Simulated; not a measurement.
# The (110) face of MoSi2 (12-atom slab): surface electronic structure

Aim: the bands that angle-resolved photoemission would see on the (110) face of MoSi2 (12-atom slab), and the vacuum level.

Calculated with an electronic-structure code; DFT, PBE, plane-wave PAW, default files, scalar-relativistic.

The database entry behind the starting cell is an old determination (1927), so it need not match the best structure at ambient conditions.

## (1) The structure

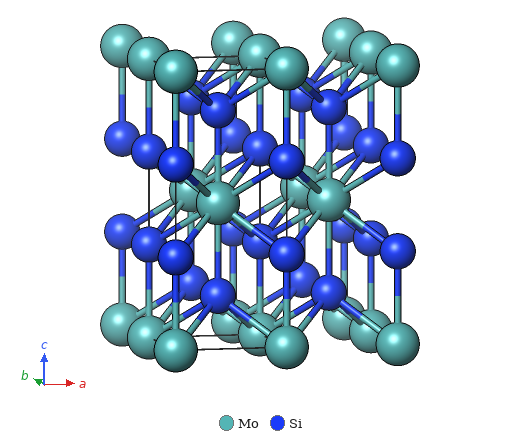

Start, viewed slightly off an axis; molybdenum teal, silicon blue. 2×2×1 cells are drawn. This picture shows the conventional cell, with its axes. Some periodic images of atoms are drawn too.

Structure file:

```cif
data_structure
_symmetry_space_group_name_H-M 'I4/mmm'
_symmetry_Int_Tables_number 139
_cell_length_a 3.2000
_cell_length_b 3.2000
_cell_length_c 7.8610
_cell_angle_alpha 90.000
_cell_angle_beta 90.000
_cell_angle_gamma 90.000
_cell_volume 80.50
loop_
_atom_site_label
_atom_site_type_symbol
_atom_site_symmetry_multiplicity
_atom_site_Wyckoff_symbol
_atom_site_fract_x
_atom_site_fract_y
_atom_site_fract_z
_atom_site_occupancy
Mo1 Mo 2 a 0.00000 0.00000 0.00000 1
Si1 Si 4 e 0.50000 0.50000 0.16700 1
```

## (2) The crystal that the slab is cut from

The crystal itself, as given and without relaxation, is the reference for what the surface changes.

File input.yaml:

```yaml
crystal:
  lattice:
    - [-1.6, 1.6, 3.9305]
    - [1.6, -1.6, 3.9305]
    - [1.6, 1.6, -3.9305]
  atoms:
    - { symbol: Mo, position: [0.0, 0.0, 0.0] }
    - { symbol: Si, position: [0.667, 0.667, 0.0] }
    - { symbol: Si, position: [0.333, 0.333, 0.0] }
kpoints:
  mp_grid: { grid: [18, 18, 18] }
scf:
  occupations: { method: fermi_dirac, width: 0.05 }
  n_extra_bands: 12
hamiltonian:
  xc: pbe
  pseudopotentials: { kind: paw }
output:
  forces: true
  stress: true
  dos:
    projected: true
    de: 0.05
    e_range: [-30, 12]
    nscf_kmesh: { grid: [24, 24, 24] }
```

Started as:

```sh
> dft run input.yaml --threads 4 --pin off --max-ram 14336MiB --backend cpu --events-out ev --progress --plain --runs-dir out
```

Numbers of over 12 decimals in the logs are rounded to 6 here.

What it wrote:

```text
basis.fft_grid_basis auto: the FFT boxes are laid along the combinations [[1, 0, 1], [0, 1, 1], [0, 0, 1]] of the cell's own vectors, 3.200, 3.200 and 4.535 Å long. The dense box has 24×24×32 points. Along the cell's own vectors, as sized, it would have 32×32×32, 1.78 times as many. Of the 16 symmetry operations that the crystal satisfies within crystal.symmetry.tolerance (time reversal apart; of a slab, those that k [...]
scf.n_extra_bands = 12 over 11 filled bands (N_el = 22.0): the run solves 23 bands
Engine: dft, x86_64-unknown-linux-gnu
Pseudopotentials: kind: paw
Pseudopotential: Mo, paw, valence charge 14, recommended cutoff 420 eV (normal), Mo.paw
Pseudopotential: Si, paw, valence charge 4, recommended cutoff 420 eV (normal), Si.paw
Functional definition: PBE
  parameter kappa = 0.804
  parameter beta = 0.066725
  exchange = pbe_x(kappa = kappa, mu = beta*pi^2/3)
  correlation = pbe_c(beta = beta)
Crystal: 3 atoms, lattice volume = 40.248 Å³
Basis set: ecut = 420 eV, 769 PW (Γ), FFT grids on a1+a3, a2+a3, a3, exchange–correlation on 48×48×64 points (8 copies of the dense FFT grid, shifted against one another)
Bands: 23, of which v1, the nominal top of the filled ones, is band 11 counted from 1 (10 counted from 0)
Symmetry: 16 space group operations
Space group: I4/mmm (ITA 139), of the structure as read, at distance tolerance 3.4e-5 Å
k-points: 480 of 5832
Non-local potential: Mo, projectors of the file, l = 0: 3, l = 1: 2, l = 2: 2, l = 3: 1
Non-local potential: Si, projectors of the file, l = 0: 2, l = 1: 2, l = 2: 2
PAW form: soft (Blöchl's): semilocal exchange-correlation on the pseudo side does not see the compensation charge
PAW one-centre angular grid: Mo, 590 points (default); XC on 64 Gauss nodes
PAW one-centre angular grid: Si, 110 points (default); XC on 64 Gauss nodes
Initial density: superposition of atomic densities (neutral atoms: chi_scale 0, normalization atom), corrected by the library's trained network
Initial wavefunctions: pseudopotential atomic-orbital guess
Functional: x = pbe(κ = 0.804, μ = 0.219515), c = pbe(β = 0.066725)
SCF iter   1: F=—  HF=-6229.119959 eV  |F-HF|=—  |Δ(HF+E_count)|=         —  Δρ=4.76e-3  dr2=8.42e-3  ethr=1.77e-3  ⟨swp⟩=5.1  Hψ=56751  notcnv=0  defer=168
preconditioner: auto → Kerker (q_TF=auto, 2.467 Å⁻¹)  [metal: Δε(μ)=0.066 eV  Ē_g=12.590 eV  σ=0.050 eV  W_gap=0.31  n_scr=10 (ndim 8)  ℏωp=21.9 eV  f_vac=0.000  D(μ)=0.22/eV (n_scr^D=0)]
SCF iter   2: F=—  HF=-6229.118719 eV  |F-HF|=—  |Δ(HF+E_count)|=   1.24e-3  Δρ=2.67e-3  dr2=3.43e-3  ethr=3.83e-5  ⟨swp⟩=1.0  Hψ=14880  notcnv=0  defer=1523
SCF iter   3: F=—  HF=-6229.118038 eV  |F-HF|=—  |Δ(HF+E_count)|=   6.82e-4  Δρ=2.94e-4  dr2=2.90e-5  ethr=1.56e-5  ⟨swp⟩=2.3  Hψ=13597  notcnv=0  defer=1523
SCF iter   4: F=—  HF=-6229.118021 eV  |F-HF|=—  |Δ(HF+E_count)|=   1.62e-5  Δρ=6.97e-5  dr2=2.86e-6  ethr=1.32e-7  ⟨swp⟩=2.5  Hψ=14273  notcnv=0  defer=1523
iter 5 did not close the SCF: its close was put off for the readings that it lacked (scf_convergence_deferred on its scf_iter line)
SCF iter   5: F=-6229.118021 eV  HF=-6229.118021 eV  |F-HF|=5.78e-9  |Δ(HF+E_count)|=   5.83e-7  Δρ=1.39e-5  dr2=5.26e-8  ethr=1.30e-8  ⟨swp⟩=2.1  Hψ=11125  notcnv=0  defer=1523
SCF iter   6: F=-6229.118021 eV  HF=-6229.118021 eV  |F-HF|=1.02e-10  |Δ(HF+E_count)|=   3.83e-9  Δρ=1.78e-6  dr2=7.95e-10  ethr=2.39e-10  ⟨swp⟩=6.6  Hψ=47827  notcnv=0
SCF 1 converged in 6 iterations: F = -6229.118021 eV  dr2 = 7.95e-10
  greatest PAW one-centre occupation: 0.998 electrons in one spin orbital (limit 2), on the Mo atom at site 0 (counted from 0), in its partial waves of l = 0
NSCF: frozen V_eff on 1063 k-points
SCF converged after 6 iterations
Free energy (F): -6229.118021 eV
Harris-Foulkes:  -6229.118021 eV  (|F-HF|=1.02e-10)
Internal energy: -6229.116042 eV  (E = F + TS)
E sigma→0 (E₀):  -6229.117031 eV
Entropy (-TS):   -0.001979 eV (-0.660 meV/atom)
Fermi energy:    15.981801 eV
--- Per-component energies (eV) ---
  E_band       = -46.625529
  E_kinetic    = 531.231445
  E_local      = -1147.703203  (includes V_loc(G=0)·N_el)
  E_nonlocal   = 192.662403
  E_hartree    = 427.480464
  E_xc         = -298.470888
  E_vxc        = -328.821097  (∫ρ·V_xc dr)
  E_paw        = -4226.794185  (= ΣΔE_a)
  E_vpaw       = -148.956265  (= ΣTr[D̂ρ^β])
  E_aug_tail   = 0.000041  (compensation charges beyond the density's cutoff)
  E_ewald      = -1707.522119
  E_smearing   = -0.001979  (= −TS)
  E_closure    = -0.000000  (closes the sum)
  Σ components = -6229.118021   (vs F -6229.118021, Δ=0.00e0)
--- Forces (eV/Å), atoms counted from 1 ---
  atom   1  Mo     0.00000000     0.00000000     0.00000000
  atom   2  Si    -0.00000000     0.00000000    -0.28389733
  atom   3  Si     0.00000000    -0.00000000     0.28389733
  max |Σ_I F_I| component: 5.55e-17 eV/Å
--- Stress (GPa, compression-positive) ---
        2.643455      -0.000000       0.000000
       -0.000000       2.643455       0.000000
        0.000000       0.000000       1.418988
  P = ⅓ Tr σ = 2.2353 GPa (22.353 kbar)
--- Band table (eV; the first three rows and the last of 480) ---
  k-point 0: bands = [... 7 lower, 12.9673, 13.3267, 13.3267, 16.3955, 19.0615, 19.0962, 19.6215, 19.6215, ... 8 higher]
  k-point 1: bands = [... 7 lower, 12.9948, 13.0754, 13.7287, 16.0363, 18.7461, 19.2883, 19.4445, 19.6643, ... 8 higher]
  k-point 2: bands = [... 7 lower, 12.4698, 13.0804, 14.2762, 15.1698, 18.3066, 19.3478, 19.5698, 19.7632, ... 8 higher]
  k-point 479: bands = [... 7 lower, 13.6996, 15.3969, 15.3969, 15.4587, 15.4587, 16.5299, 20.6026, 21.1417, ... 8 higher]
```

Run time: 28 s. Hardware: 4 threads of Intel Xeon at 2.50GHz (Skylake/Cascade Lake), shared host; peak memory 0.73 GiB; 1.7 min of CPU time.

Numbers from this step:

- free energy: -6229.1180 eV
- energy at zero smearing: -6229.1170 eV
- smearing term TS: 0.001979 eV
- Fermi energy: 15.98 eV
- symmetry operations: 16
- pressure: 2.235 GPa
- zero of energy: Fermi level
- share of occupied states in no projected shell: 0.0149 of the occupied states in the window
- DOS at the Fermi level: 0.2597 states/eV/cell

Maxima picked by a test of local sharpness, so broad peaks and shoulders can be missing; peaks within 0.45 eV of a curve's cut are left out. Valence peaks, by row:

| photon energy (eV) | binding energy (eV) | height (% of the maximum within 13 eV) | main shell | its share (%) |
| --- | --- | --- | --- | --- |
| 21.2 | 9.05 | 10.74 | Mo 4d | 91.94 |
| 21.2 | 8.45 | 9.491 | Mo 4d | 90.97 |
| 21.2 | 5.95 | 14.82 | Mo 4d | 92.31 |
| 21.2 | 5.15 | 15.23 | Mo 4d | 93.3 |
| 21.2 | 2.3 | 100 | Mo 4d | 97.92 |
| 21.2 | 0.7 | 34.41 | Mo 4d | 99.34 |
| 60 | 9.05 | 21.07 | Si 3s | 42.77 |
| 60 | 8.5 | 20 | Si 3s | 40.9 |
| 60 | 5.95 | 26.09 | Si 3p | 56.1 |
| 60 | 5.2 | 25 | Si 3p | 49.93 |
| 60 | 3.65 | 38.91 | Mo 4d | 62.95 |
| 60 | 2.25 | 100 | Mo 4d | 71.01 |
| 1487 | 9.05 | 22.12 | Si 3s | 52.43 |
| 1487 | 8.5 | 20.02 | Si 3s | 52.59 |
| 1487 | 5.95 | 18.19 | Mo 4d | 68.76 |
| 1487 | 5.15 | 19.11 | Mo 4d | 67.99 |
| 1487 | 3.6 | 38.66 | Mo 4d | 80.58 |
| 1487 | 2.3 | 100 | Mo 4d | 89.54 |
| 1487 | 0.7 | 32.43 | Mo 4d | 96.42 |
| 9252 | 11.4 | 36.42 | Si 3s | 74.98 |
| 9252 | 9.05 | 61.59 | Si 3s | 79.6 |
| 9252 | 8.55 | 56.29 | Si 3s | 79.36 |
| 9252 | 6 | 26.51 | Mo 4d | 38.75 |
| 9252 | 5.1 | 29.33 | Si 3s | 42.85 |
| 9252 | 3.65 | 54.91 | Mo 4d | 46.24 |
| 9252 | 2.35 | 100 | Mo 4d | 73.26 |

The spectra weight each projected shell by its atomic cross section (Dirac–Hartree–Slater) and angular factor, for unpolarised light with the analyser at 54.7° from the beam. Broadening, on top of any smearing of the DOS itself: a Gaussian of 0.15 eV and a Lorentzian of 0.2 eV plus 0 times the binding energy (full widths), Fermi edge at 77 K. Curves are cut 10 eV under the photon energy, above any shell that the free atom's threshold puts out of reach, or at the lower edge of the window: 11.2 eV at 21.2 eV, 14.9 eV at 60 eV, 14.9 eV at 1486.7 eV and 14.9 eV at 9251.7 eV. Dipole terms alone, which is rough above 3 keV; no background, satellites or final-state effects.

Share of each shell in the spectrum's area (%), by photon energy:

| shell | 21.2 eV | 60 eV | 1486.7 eV | 9251.7 eV |
| --- | --- | --- | --- | --- |
| Mo 5s | 0.0 | 0.4 | 1.5 | 11.2 |
| Mo 4d | 96.5 | 56.1 | 72.5 | 36.2 |
| Si 3s | 0.9 | 14.2 | 18.7 | 48.2 |
| Si 3p | 2.5 | 29.1 | 6.9 | 3.3 |

Cross sections used, in Mb an electron:

| shell | 21.2 eV | 60 eV | 1486.7 eV | 9251.7 eV |
| --- | --- | --- | --- | --- |
| Mo 5s | 0.022 | 0.023 | 2.2e-4 | 5.6e-6 |
| Mo 4d | 5.0 | 0.24 | 8.4e-4 | 1.5e-6 |
| Si 3s | 0.13 | 0.15 | 5.3e-4 | 4.8e-6 |
| Si 3p | 0.15 | 0.13 | 8.8e-5 | 1.4e-7 |

The DOS rests on a finite mesh, so a small value at the Fermi level is uncertain. At the Fermi level the DOS is 0.26 states/eV a cell, and on the broadened curves Mo 4d holds 67 % of the total there.

[end of part 1 of 4]

[Logs are printed without paths, hosts, clocks, repeated set-up lines and the standing remarks that a program may print on its own settings, such as how far it seeks lower states.]

[Hosts, paths, dates, database ids (printed as entryN), source tags and the programs' standing remarks are cut or masked in the printed files.]

[Maps of the electrostatic potential energy from the program leave out the sawtooth potential of an applied field or a dipole correction, so their vacuum need not be flat; work functions include it.]
